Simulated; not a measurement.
**Single-point calculation, with input and output: C2H3Si (charge −1)**

System: C2H3Si, charge −1.
Method: RKS PBE0-D4/def2-TZVPPD.

The geometry comes from this level: PBE0-D4/def2-TZVPD.

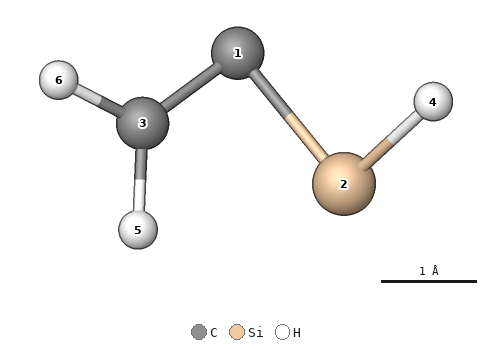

*The structure as given in the input (ball-and-stick view, seen on its broad side; atoms are numbered from 1 in the order of the input).*

Input
```yaml
crystal:
  periodic: [false, false, false]
  atoms:
    - {symbol: C, position_ang: [0.451302, -0.939668, 1.041726]}
    - {symbol: Si, position_ang: [-0.644070, -1.594324, -0.301140]}
    - {symbol: C, position_ang: [0.425509, 0.235106, 0.339404]}
    - {symbol: H, position_ang: [-1.839671, -1.988244, 0.614873]}
    - {symbol: H, position_ang: [0.307215, 0.361484, -0.772228]}
    - {symbol: H, position_ang: [0.484440, 1.222049, 0.824712]}
basis:
  gaussian: {orbitals: "def2-TZVPPD.json"}
total_charge: -1
hamiltonian: {xc: pbe0, dispersion: d4}
output: {orbitals: {seedname: orbitals}}
```

Run as:
```bash
dft run in.yaml --threads 2 --pin off --events-out ev --progress --plain --max-ram 4352MiB
```

The program's output
```
Functional definition: PBE0
  name "PBE0"
  cite "Adamo & Barone, J. Chem. Phys. 110, 6158 (1999) doi:10.1063/1.478522"
  cite "Perdew, Burke & Ernzerhof, Phys. Rev. Lett. 77, 3865 (1996) doi:10.1103/PhysRevLett.77.3865"
  parent pbe
  parameter a = 0.25
  parameter kappa = 0.804
  parameter beta = 0.06672455060314922
  exchange = (1 - a)*pbe_x(kappa = kappa, mu = beta*pi^2/3) + a*exact_x
  correlation = pbe_c(beta = beta)
847 factors; their error is unknown
mean field evaluation 1: about -9989.7306 eV, gradient 2.8e1 eV
mean field evaluation 2: about -9982.4146 eV, gradient 5.5e1 eV
mean field evaluation 4: about -9991.9062 eV, gradient 2.5e0 eV
mean field evaluation 8: about -9991.9368 eV, gradient 3.6e-1 eV
mean field evaluation 16: about -9991.9370 eV, gradient 5.9e-5 eV
mean field -9991.93695129 eV, -367.1969101820 hartree, gradient 5.9e-5 eV, S^2 0.000000; 0 other end points of the search recorded, 0 dependent functions left out
reference -9991.93698313 eV, -367.1969113518 hartree; 15, 15 occupied and 158, 158 virtual orbitals, 847 factors
Total energy: -9992.05269507 eV, -367.2011636874 hartree
```

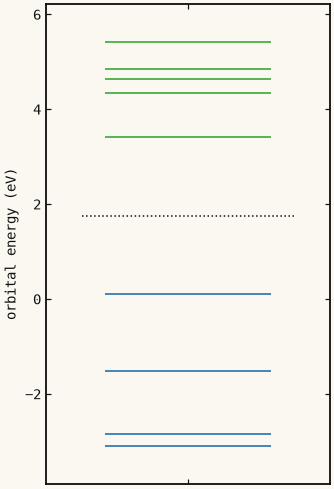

*Orbital energies near the frontier; the dotted line parts filled from empty levels, and levels within 0.02 eV of each other stand side by side.*

Highest filled 0.10 eV, lowest empty 3.42 eV, 3.32 eV apart.

Results in brief

| quantity | value |
| --- | --- |
| outcome | converged |
| total energy | −9992.0527 eV |
| mean-field energy | −9991.9370 eV |
| dispersion energy | −0.1157 eV |
| SCF solution under orbital rotations | stable |
| HOMO | 0.10 eV |
| LUMO | 3.42 eV |
| hardware | 2 threads of Arm Neoverse V2, 23 GiB of memory available, shared host |
| wall time | 1.8 s (CPU time 3.4 s) |
| peak memory | 0.29 GiB |

Remarks

The highest filled orbital lies above zero: either the extra electron isn't bound at this level, or the self-interaction error of the functional lifts the level.
